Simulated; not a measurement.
Input structure:

```yaml
crystal:
  lattice:
    - [2.74807, 0.00000, 0.00000]
    - [-1.37404, 2.37990, 0.00000]
    - [0.00000, 0.00000, 4.92185]
  atoms:
    - { symbol: Cd, position: [0.66667, 0.33333, 0.00000] }
    - { symbol: Mn, position: [0.33333, 0.66667, 0.50000] }
```

### Summarise the structure in words.

Chemical formula MnCd. It belongs to space group P-6m2 (No. 187) and has a primitive hexagonal lattice. Atoms per cell: 2 (1 Mn, 1 Cd). Cd is surrounded by six Cd and six Mn in a distorted anticuboctahedral arrangement (2.75 Å to Cd, 2.93 Å to Mn). About every Mn there are six Cd and six Mn in a distorted anticuboctahedral arrangement (2.93 Å to Cd, 2.75 Å to Mn). The bonds build a three-dimensional framework.

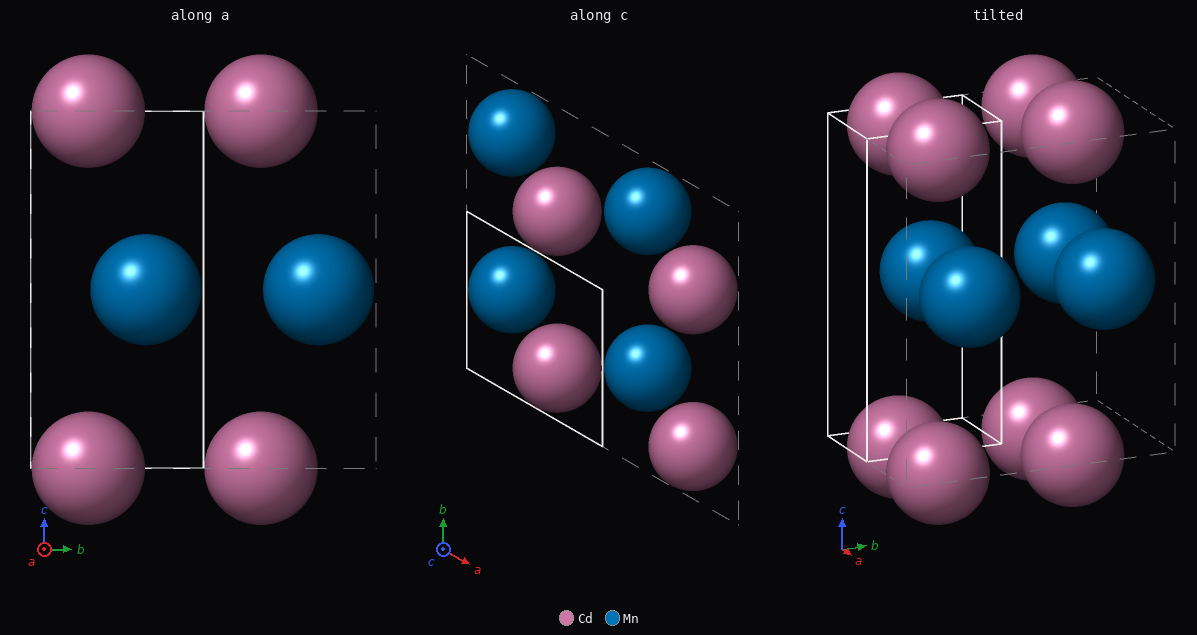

Crystal structure, spheres-only style, seen along the a axis, along the c axis and slightly off an axis. The drawing covers 2×2×1 cells, and the solid lines enclose one conventional unit cell.

Starting structure: a structure as deposited in the Crystallography Open Database, with elements exchanged, so it need not be a known form of the compound. Earlier steps of the study may have refined or changed the cell and positions. It was set up as input for a calculation with the program.

Timing: the PBE cell relaxation behind this (8 atoms in its input) was stopped at its time limit after 11 min of wall time on one thread of Intel Xeon Platinum 8488C (Sapphire Rapids), with a peak memory of 0.94 GiB. The host was shared, so the time is rough. The program was a development build.
